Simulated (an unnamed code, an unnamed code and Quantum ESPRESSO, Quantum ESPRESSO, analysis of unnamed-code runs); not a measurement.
# Al2ZnS4 (Fd-3m), V_S hop (3.3 Å): one hop, two programs (q = +2) (unnamed code and Quantum ESPRESSO)

Aim: the barrier of one jump in Al2ZnS4 (Fd-3m) (V_S hop (3.3 Å), charge +2) from two independent programs, on a cell of 56 host atoms with 1 S taken out. The second starts from the first's relaxed ends and band.

Method: two programs on one path, in the unnamed code and Quantum ESPRESSO.

### Step 1. Set-up

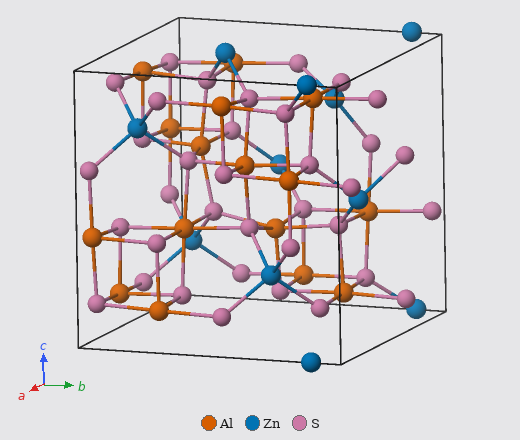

Start, viewed slightly off an axis; aluminium orange, zinc blue, sulfur pink. Bonds to atoms that aren't drawn are left out. Some periodic images of atoms are drawn too.

The cell holds 55 atoms: 16 Al, 8 Zn and 31 S. Its edges and angles: a = 9.974 Å, b = 9.974 Å, c = 9.974 Å, α = 90.0°, β = 90.0°, γ = 90.0°. It derives from Al2ZnS4 (space group Fd-3m). Nearest the centre at fractional (0.500, 0.616, 0.500): S55 at 1.55 Å, Al12 at 1.99 Å, Al6 at 1.99 Å, S32 at 2.76 Å, S50 at 2.77 Å, Al15 at 2.98 Å, S29 at 3.08 Å, S43 at 3.08 Å. The cell carries charge +2.

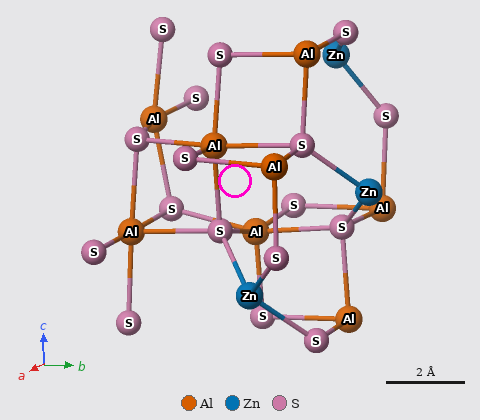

The atoms within 5 Å of the centre. A ring marks the centre wherever it is empty.

The cell's shortest repeat is 10.0 Å.

### Step 2. The band in the unnamed code

5 movable images are laid between the ends on a pair-potential path, which keeps atoms from colliding in the first guess. Each image feels the true force across the path and a spring force along it. The highest image is set to climb to the top of the path.

Method: plane-wave PAW DFT, PBEsol, at one point at (¼, ¼, ¼).

qp2.neb/input.yaml

```yaml
crystal:
  lattice:
    - [9.9740448, 0.0, 0.0]
    - [0.0, 9.9740448, 0.0]
    - [0.0, 0.0, 9.9740448]
  atoms:
    - { symbol: Al, position: [0.3770162, 0.34274245, 0.62301725] }
    - { symbol: Al, position: [0.37518584, 0.87866786, 0.12587276] }
    - { symbol: Al, position: [0.87458627, 0.37497481, 0.12539793] }
    - { symbol: Al, position: [0.87405683, 0.87845006, 0.62496618] }
    - { symbol: Al, position: [0.37520395, 0.12591591, 0.87863499] }
    - { symbol: Al, position: [0.3770169, 0.62303689, 0.34272143] }
    - { symbol: Al, position: [0.87457659, 0.12542798, 0.37495078] }
    - { symbol: Al, position: [0.87404097, 0.62499661, 0.87840374] }
    - { symbol: Al, position: [0.12153221, 0.12567122, 0.62478806] }
    - { symbol: Al, position: [0.12150534, 0.62481872, 0.12563561] }
    - { symbol: Al, position: [0.62503645, 0.12558322, 0.1255587] }
    - { symbol: Al, position: [0.65705609, 0.62310707, 0.62306969] }
    - { symbol: Al, position: [0.12430829, 0.37066911, 0.87571345] }
    - { symbol: Al, position: [0.12432219, 0.87577304, 0.37063178] }
    - { symbol: Al, position: [0.62487256, 0.37507051, 0.3750164] }
    - { symbol: Al, position: [0.62946176, 0.8760693, 0.87602343] }
    - { symbol: Zn, position: [0.24798916, 0.25265256, 0.25262192] }
    - { symbol: Zn, position: [0.21230385, 0.78907298, 0.78902914] }
    - { symbol: Zn, position: [0.74895839, 0.25243148, 0.75276032] }
    - { symbol: Zn, position: [0.74896494, 0.75281185, 0.25238125] }
    - { symbol: Zn, position: [-0.00251231, 0.00147438, 0.00144096] }
    - { symbol: Zn, position: [0.00609555, 0.49374147, 0.49370803] }
    - { symbol: Zn, position: [0.50524649, -0.00716854, 0.49391683] }
    - { symbol: Zn, position: [0.50523476, 0.49394858, -0.00718442] }
    - { symbol: S, position: [0.38349539, 0.11934559, 0.11930337] }
    - { symbol: S, position: [0.88082531, 0.1188707, 0.61634761] }
    - { symbol: S, position: [0.88080995, 0.61638521, 0.11883002] }
    - { symbol: S, position: [0.36563762, 0.36666534, 0.85974054] }
    - { symbol: S, position: [0.36564319, 0.85977711, 0.36663439] }
    - { symbol: S, position: [0.86461337, 0.36615488, 0.366121] }
    - { symbol: S, position: [0.86747036, 0.86544455, 0.86541541] }
    - { symbol: S, position: [0.38246553, 0.39042007, 0.39039552] }
    - { symbol: S, position: [0.38681469, 0.88722963, 0.88719477] }
    - { symbol: S, position: [0.88441179, 0.38533615, 0.8843398] }
    - { symbol: S, position: [0.88440888, 0.88438054, 0.38529714] }
    - { symbol: S, position: [0.3658909, 0.11663882, 0.63384977] }
    - { symbol: S, position: [0.36589408, 0.63387171, 0.1166336] }
    - { symbol: S, position: [0.86561745, 0.13479384, 0.13476852] }
    - { symbol: S, position: [0.88332159, 0.63417911, 0.63414883] }
    - { symbol: S, position: [0.14017806, 0.36697781, 0.63440455] }
    - { symbol: S, position: [0.13436168, 0.86571588, 0.13247173] }
    - { symbol: S, position: [0.63348677, 0.36693229, 0.13521621] }
    - { symbol: S, position: [0.6330873, 0.86017405, 0.6345945] }
    - { symbol: S, position: [0.13437366, 0.1324929, 0.86567983] }
    - { symbol: S, position: [0.14018378, 0.634444, 0.36694201] }
    - { symbol: S, position: [0.63348894, 0.13525339, 0.36688674] }
    - { symbol: S, position: [0.63308077, 0.63462157, 0.86013699] }
    - { symbol: S, position: [0.11595729, 0.38472956, 0.11573529] }
    - { symbol: S, position: [0.1132402, 0.88607398, 0.61400201] }
    - { symbol: S, position: [0.61027597, 0.38962838, 0.61769827] }
    - { symbol: S, position: [0.61521561, 0.88409713, 0.11609075] }
    - { symbol: S, position: [0.11595042, 0.11578212, 0.38470709] }
    - { symbol: S, position: [0.113233, 0.61403075, 0.88604068] }
    - { symbol: S, position: [0.61521812, 0.11613446, 0.88406637] }
    - { symbol: S, position: [0.61027548, 0.61774796, 0.38960757] }
total_charge: 2
basis:
  ecutwfc: 420
  xc_grid: 2
hamiltonian:
  xc: pbesol
kpoints:
  mp_grid: { grid: [1, 1, 1], shift: [0.25, 0.25, 0.25] }
scf:
  occupations: { method: fixed }
  max_iter: 120
output:
  forces: true
neb:
  images: 5
  f_tol: 0.04
  climbing: true
  initial_path: idpp
  max_iterations: 45
  order_check: true
  final_atoms:
    - { symbol: Al, position: [0.37415622, 0.37531667, 0.62582503] }
    - { symbol: Al, position: [0.36983664, 0.87578378, 0.12525834] }
[... 3 atom lines left out ...]
    - { symbol: Al, position: [0.34191943, 0.6230971, 0.3780832] }
[... 5 atom lines left out ...]
    - { symbol: Al, position: [0.62203907, 0.62313287, 0.65784911] }
[... 2 atom lines left out ...]
    - { symbol: Al, position: [0.62211854, 0.34280013, 0.37790137] }
[... 4 atom lines left out ...]
    - { symbol: Zn, position: [0.7880289, 0.78866232, 0.213337] }
[... 2 atom lines left out ...]
    - { symbol: Zn, position: [0.49306132, -0.00697698, 0.50614536] }
[... 5 atom lines left out ...]
    - { symbol: S, position: [0.36580477, 0.85983863, 0.3665351] }
[... 2 atom lines left out ...]
    - { symbol: S, position: [0.38954269, 0.39045191, 0.38335006] }
[... 10 atom lines left out ...]
    - { symbol: S, position: [0.63365518, 0.86022752, 0.6339784] }
[... 1 atom line left out ...]
    - { symbol: S, position: [0.11587434, 0.63391146, 0.36684612] }
[... 4 atom lines left out ...]
    - { symbol: S, position: [0.61686928, 0.3896012, 0.61115027] }
[... 4 atom lines left out ...]
    - { symbol: S, position: [0.38853382, 0.61798736, 0.61134075] }
```

Run with:

```bash
> dft run input.yaml --threads 16 --pin off --max-ram 26378MiB --backend cpu --events-out ev --progress --plain --runs-dir out
```

Numbers of over 12 decimals in the logs are rounded to 6 here.

The log of the run:

```text
[... repeated set-up lines and file paths are left out, and long positions are rounded to six places ...]
Warning: neb: disabling space-group detection — the band's intermediate images generally break the endpoint symmetry, so the full k-mesh is solved, and no spatial operation symmetrises the density, except that a semilocal band can use its path's symmetry [...]
Engine: dft, aarch64-unknown-linux-gnu
Pseudopotentials: kind: paw
Pseudopotential: Al, paw, valence charge 3, recommended cutoff 420 eV (normal), Al.paw
Pseudopotential: Zn, paw, valence charge 12, recommended cutoff 420 eV (normal), Zn.paw
Pseudopotential: S, paw, valence charge 6, recommended cutoff 420 eV (normal), S.paw
Functional definition: PBEsol
  exchange = pbesol_x
  correlation = pbesol_c
parallel-image band execution: 5 concurrent image workers
NEB image 0
Crystal: 55 atoms, lattice volume = 992.234 Å³
Basis set: ecut = 420 eV, 19381 PW (Γ), exchange–correlation on 144×144×144 points (8 copies of the dense FFT grid, shifted against one another)
Bands: 219, of which v1, the nominal top of the filled ones, is band 164 counted from 1 (163 counted from 0)
Symmetry: 1 space group operations
k-points: 1
Non-local potential: Al, projectors of the file, l = 0: 2, l = 1: 2, l = 2: 1
Non-local potential: Zn, projectors of the file, l = 0: 2, l = 1: 2, l = 2: 3, l = 3: 1
Non-local potential: S, projectors of the file, l = 0: 2, l = 1: 2, l = 2: 2
PAW form: soft (Blöchl's): semilocal exchange-correlation on the pseudo side does not see the compensation charge
[...]
- { symbol: Al, position: [0.369166, 0.880366, 0.123443] }
    - { symbol: Al, position: [0.872884, 0.372078, 0.126900] }
    - { symbol: Al, position: [0.876927, 0.879932, 0.631285] }
    - { symbol: Al, position: [0.377386, 0.128791, 0.871765] }
    - { symbol: Al, position: [0.345311, 0.620780, 0.346193] }
    - { symbol: Al, position: [0.870882, 0.128794, 0.378267] }
    - { symbol: Al, position: [0.877361, 0.624410, 0.878242] }
[...]
- { symbol: Al, position: [0.126019, 0.372078, 0.873764] }
    - { symbol: Al, position: [0.122562, 0.880366, 0.370049] }
    - { symbol: Al, position: [0.610268, 0.362019, 0.389093] }
    - { symbol: Al, position: [0.630402, 0.879933, 0.877809] }
    - { symbol: Zn, position: [0.241872, 0.241164, 0.242750] }
    - { symbol: Zn, position: [0.219947, 0.783584, 0.781703] }
    - { symbol: Zn, position: [0.757380, 0.240971, 0.758265] }
    - { symbol: Zn, position: [0.780817, 0.783585, 0.220825] }
    - { symbol: Zn, position: [-0.000847, 0.006578, 3.9698267409631295e-5] }
    - { symbol: Zn, position: [-0.000877, 0.488212, 0.499920] }
    - { symbol: Zn, position: [0.499319, -0.013497, 0.500196] }
    - { symbol: Zn, position: [0.499047, 0.488211, 1.308703133981952e-5] }
    - { symbol: S, position: [0.382213, 0.118003, 0.111099] }
    - { symbol: S, position: [0.888975, 0.117240, 0.618007] }
    - { symbol: S, position: [0.882860, 0.614247, 0.116287] }
    - { symbol: S, position: [0.367254, 0.370771, 0.854680] }
    - { symbol: S, position: [0.359526, 0.865361, 0.360406] }
    - { symbol: S, position: [0.853790, 0.370769, 0.368126] }
    - { symbol: S, position: [0.869250, 0.865548, 0.870134] }
    - { symbol: S, position: [0.371916, 0.373878, 0.372798] }
[...]
- { symbol: S, position: [0.110221, 0.118006, 0.383091] }
    - { symbol: S, position: [0.115407, 0.614246, 0.883743] }
    - { symbol: S, position: [0.617120, 0.117239, 0.889861] }
    - { symbol: S, position: [0.499527, 0.592212, 0.500409] }
[key lines of the parts left out:]
SCF converged after 6 iterations
Free energy (F): -62141.289701 eV
Fermi energy:    6.306831 eV
```

The job ended after 8.2 min (16 threads of Arm Neoverse N1, shared host; peak memory 6.1 GiB; 1.9 h of CPU time).

Reading the cycles: dr2 is the Hartree energy of the density residual (eV), the measure of convergence; HF is the Harris–Foulkes estimate of the energy, which meets the free energy F at convergence.

The band met its tolerance of 0.04 eV/Å after 15 iterations, with image 3 on top (the start counts as 0). S55, which moves farthest between the ends, has 1 Zn at 2.37 Å and 3 Al at 2.37 to 2.43 Å nearest at the start and 2 Al at 2.19 Å at the top.

### Step 3. The band in Quantum ESPRESSO

5 movable images are laid between the ends on the band that the unnamed code converged, shifted to this program's ends. Each image feels the true force across the path and a spring force along it. The highest image is set to climb to the top of the path.

Method: Quantum ESPRESSO plane-wave DFT, PBEsol, GBRV 1.5 PBEsol potentials, at one point at (¼, ¼, ¼).

neb.in

```
BEGIN
BEGIN_PATH_INPUT
&PATH
  restart_mode = 'from_scratch'
  string_method = 'neb'
  nstep_path = 45
  ds = 1.5
  opt_scheme = 'broyden'
  num_of_images = 7
  k_max = 0.3
  k_min = 0.2
  CI_scheme = 'auto'
  path_thr = 0.05
/
END_PATH_INPUT
BEGIN_ENGINE_INPUT
&CONTROL
  prefix = 'pwscf'
  outdir = './tmp'
  pseudo_dir = './pseudo'
  disk_io = 'low'
/
&SYSTEM
  ibrav = 0
  nat = 55
  ntyp = 3
  ecutwfc = 40
  ecutrho = 324
  nbnd = 200
  occupations = 'fixed'
  tot_charge = 2
  nosym = .true.
/
&ELECTRONS
  conv_thr = 6d-08
  electron_maxstep = 100
  mixing_beta = 0.5
/
ATOMIC_SPECIES
Al    26.9815 al_pbesol_v1.uspp.F.UPF
Zn    65.3800 zn_pbesol_v1.uspp.F.UPF
S     32.0600 s_pbesol_v1.4.uspp.F.UPF
CELL_PARAMETERS angstrom
   9.9740448050    0.0000000000    0.0000000000
   0.0000000000    9.9740448050    0.0000000000
   0.0000000000    0.0000000000    9.9740448050
BEGIN_POSITIONS
FIRST_IMAGE
ATOMIC_POSITIONS crystal
Al     0.3770161998    0.3427424498    0.6230172497
Al     0.3751858398    0.8786678596    0.1258727599
Al     0.8745862696    0.3749748098    0.1253979299
Al     0.8740568296    0.8784500596    0.6249661797
Al     0.3752039498    0.1259159099    0.8786349896
Al     0.3770168998    0.6230368897    0.3427214298
Al     0.8745765896    0.1254279799    0.3749507798
Al     0.8740409696    0.6249966097    0.8784037396
Al     0.1215322099    0.1256712199    0.6247880597
Al     0.1215053399    0.6248187197    0.1256356099
Al     0.6250364497    0.1255832199    0.1255586999
Al     0.6570560897    0.6231070697    0.6230696897
Al     0.1243082899    0.3706691098    0.8757134496
Al     0.1243221899    0.8757730396    0.3706317798
Al     0.6248725597    0.3750705098    0.3750163998
Al     0.6294617597    0.8760692996    0.8760234296
Zn     0.2479891599    0.2526525599    0.2526219199
Zn     0.2123038499    0.7890729796    0.7890291396
Zn     0.7489583896    0.2524314799    0.7527603196
Zn     0.7489649396    0.7528118496    0.2523812499
Zn    -0.0025123100    0.0014743800    0.0014409600
Zn     0.0060955500    0.4937414698    0.4937080298
Zn     0.5052464897   -0.0071685400    0.4939168298
Zn     0.5052347597    0.4939485798   -0.0071844200
S      0.3834953898    0.1193455899    0.1193033699
S      0.8808253096    0.1188706999    0.6163476097
S      0.8808099496    0.6163852097    0.1188300199
S      0.3656376198    0.3666653398    0.8597405396
S      0.3656431898    0.8597771096    0.3666343898
S      0.8646133696    0.3661548798    0.3661209998
S      0.8674703596    0.8654445496    0.8654154096
S      0.3824655298    0.3904200698    0.3903955198
S      0.3868146898    0.8872296296    0.8871947696
S      0.8844117896    0.3853361498    0.8843397996
S      0.8844088796    0.8843805396    0.3852971398
S      0.3658908998    0.1166388199    0.6338497697
S      0.3658940798    0.6338717097    0.1166335999
S      0.8656174496    0.1347938399    0.1347685199
S      0.8833215896    0.6341791097    0.6341488297
S      0.1401780599    0.3669778098    0.6344045497
S      0.1343616799    0.8657158796    0.1324717299
S      0.6334867697    0.3669322898    0.1352162099
S      0.6330872997    0.8601740496    0.6345944997
S      0.1343736599    0.1324928999    0.8656798296
S      0.1401837799    0.6344439997    0.3669420098
S      0.6334889397    0.1352533899    0.3668867398
S      0.6330807697    0.6346215697    0.8601369896
S      0.1159572899    0.3847295598    0.1157352899
S      0.1132401999    0.8860739796    0.6140020097
S      0.6102759697    0.3896283798    0.6176982697
S      0.6152156097    0.8840971296    0.1160907499
S      0.1159504199    0.1157821199    0.3847070898
S      0.1132329999    0.6140307497    0.8860406796
S      0.6152181197    0.1161344599    0.8840663696
S      0.6102754797    0.6177479597    0.3896075698
INTERMEDIATE_IMAGE
ATOMIC_POSITIONS crystal
Al     0.3811770978    0.3446304674    0.6188497327
Al     0.3720183612    0.8785398109    0.1244285575
[... 53 atom lines left out ...]
INTERMEDIATE_IMAGE
ATOMIC_POSITIONS crystal
Al     0.3848246580    0.3509334582    0.6148858211
Al     0.3702147399    0.8794437288    0.1238364618
[... 53 atom lines left out ...]
INTERMEDIATE_IMAGE
ATOMIC_POSITIONS crystal
Al     0.3882104951    0.3620189504    0.6111499306
Al     0.3691664435    0.8803661066    0.1234426928
[... 53 atom lines left out ...]
INTERMEDIATE_IMAGE
ATOMIC_POSITIONS crystal
Al     0.3867232140    0.3714082946    0.6126612723
Al     0.3685142104    0.8802212449    0.1237771494
[... 53 atom lines left out ...]
INTERMEDIATE_IMAGE
ATOMIC_POSITIONS crystal
Al     0.3819893820    0.3765500394    0.6175398517
Al     0.3682002025    0.8787563428    0.1239402661
[... 53 atom lines left out ...]
LAST_IMAGE
ATOMIC_POSITIONS crystal
Al     0.3741562198    0.3753166698    0.6258250319
Al     0.3698366398    0.8757837796    0.1252583421
[... 3 atom lines left out ...]
Al     0.3419194298    0.6230970997    0.3780832020
[... 5 atom lines left out ...]
Al     0.6220390697    0.6231328697    0.6578491119
[... 2 atom lines left out ...]
Al     0.6221185397    0.3428001298    0.3779013720
[... 4 atom lines left out ...]
Zn     0.7880288996    0.7886623196    0.2133370021
[... 2 atom lines left out ...]
Zn     0.4930613198   -0.0069769800    0.5061453619
[... 5 atom lines left out ...]
S      0.3658047698    0.8598386296    0.3665351020
[... 2 atom lines left out ...]
S      0.3895426898    0.3904519098    0.3833500620
[... 10 atom lines left out ...]
S      0.6336551797    0.8602275196    0.6339784019
[... 1 atom line left out ...]
S      0.1158743399    0.6339114597    0.3668461220
[... 4 atom lines left out ...]
S      0.6168692797    0.3896011998    0.6111502719
[... 4 atom lines left out ...]
S      0.3885338198    0.6179873597    0.6113407519
END_POSITIONS
K_POINTS crystal
1
0.25 0.25 0.25 1.0
END_ENGINE_INPUT
END
```

Run with:

```bash
> OMP_NUM_THREADS=1 mpirun -n 16 neb.x -ni 4 -inp neb.in > neb.out
```

The log of the run:

```text
[shortened: banners, details of potentials and solvers, and blank lines are left out]
     path-images division:  nimage    =       4
     initial path length           =  7.6052 bohr
     initial inter-image distance  =  1.2675 bohr
     string_method                 =    neb
     restart_mode                  =    from_scratch
     opt_scheme                    =    broyden
     num_of_images                 =    7
     nstep_path                    =    45
     CI_scheme                     =    auto
     first_last_opt                =    F
     use_freezing                  =    F
     ds                            =    1.5000 a.u.
     k_max                         =    0.3000 a.u.
     k_min                         =    0.2000 a.u.
     path_thr                      =    0.0500 eV / A
     ------------------------------ iteration   1 ------------------------------
     activation energy (->) =   2.122746 eV
     activation energy (<-) =   2.122612 eV
     image        energy (eV)        error (eV/A)        frozen
         1     -61853.8143524            0.013852            T
         2     -61853.2826037            0.777539            F
         3     -61852.2921166            0.915703            F
         4     -61851.6916068            0.035340            F
         5     -61852.2951878            0.917535            F
         6     -61853.2852652            0.775190            F
         7     -61853.8142184            0.019499            T
     climbing image =  4
     path length          =  7.605 bohr
[...]
------------------------------ iteration   4 ------------------------------
     activation energy (->) =   2.122184 eV
     activation energy (<-) =   2.122050 eV
     image        energy (eV)        error (eV/A)        frozen
         1     -61853.8143524            0.013852            T
         2     -61853.1160590            0.040232            F
         3     -61852.1383794            0.029511            F
         4     -61851.6921681            0.020443            F
         5     -61852.1406705            0.029860            F
         6     -61853.1189480            0.040906            F
         7     -61853.8142184            0.019499            T
     climbing image =  4
     path length          =  7.550 bohr
[...]
neb: convergence achieved in   4 iterations
   JOB DONE.
```

The band met its tolerance of 0.05 eV/Å after 4 iterations, with image 3 on top (the start counts as 0). S55, which moves farthest between the ends, has 1 Zn at 2.37 Å and 3 Al at 2.37 to 2.43 Å nearest at the start and 2 Al at 2.19 Å at the top.

### Step 4. Side by side

| program | top over the start (eV) | over the end (eV) | hop length (Å) | movable images | iterations | time |
| --- | --- | --- | --- | --- | --- | --- |
| unnamed code | 2.120 | 2.120 | 3.13 | 5 | 15 | 8.2 min |
| Quantum ESPRESSO | 2.122 | 2.122 | 3.13 | 5 | 4 | – |

Path length (Å) and energy (eV from the start) of each image:

| image | unnamed code, length | unnamed code, energy | Quantum ESPRESSO, length | Quantum ESPRESSO, energy |
| --- | --- | --- | --- | --- |
| 0 | 0.00 | 0.000 | 0.00 | 0.000 |
| 1 | 0.67 | 0.531 | 0.79 | 0.698 |
| 2 | 1.34 | 1.519 | 1.43 | 1.676 |
| 3 | 2.01 | 2.120 | 2.00 | 2.122 |
| 4 | 2.68 | 1.518 | 2.56 | 1.674 |
| 5 | 3.35 | 0.529 | 3.21 | 0.695 |
| 6 | 4.02 | 0.000 | 4.00 | 0.000 |

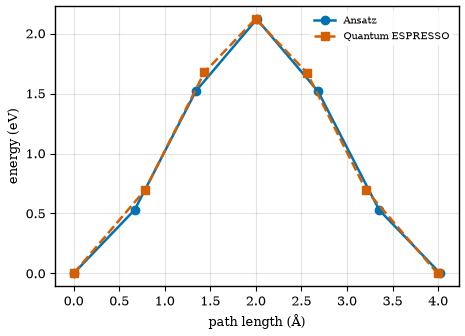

Energy along the two bands.

### Step 5. Outcome

- top over the start, the unnamed code: 2.120 eV
- top over the start, Quantum ESPRESSO: 2.122 eV
- difference: 0.002 eV

What this shows: The tops lie 2.120 and 2.122 eV above the starts, the same within 5 meV. At the top the nearest neighbour of S55 is Al at 2.19 Å in the unnamed code and Al at 2.19 Å in Quantum ESPRESSO. No image-charge correction is applied. Both use the same single k-point, so agreement says nothing of the sampling error. The second band began on the first's path, so iterations don't compare, and both may miss the same lower path. What this leaves open: one k-point off the zone centre stands for the whole zone.

[Logs are printed without paths, hosts, clocks, repeated set-up lines and the standing remarks that a program may print on its own settings, such as how far it seeks lower states.]

[Hosts, paths, dates, database ids (printed as entryN), source tags and the programs' standing remarks are cut or masked in the printed files.]

[This study's Quantum ESPRESSO runs used version 7.5.]
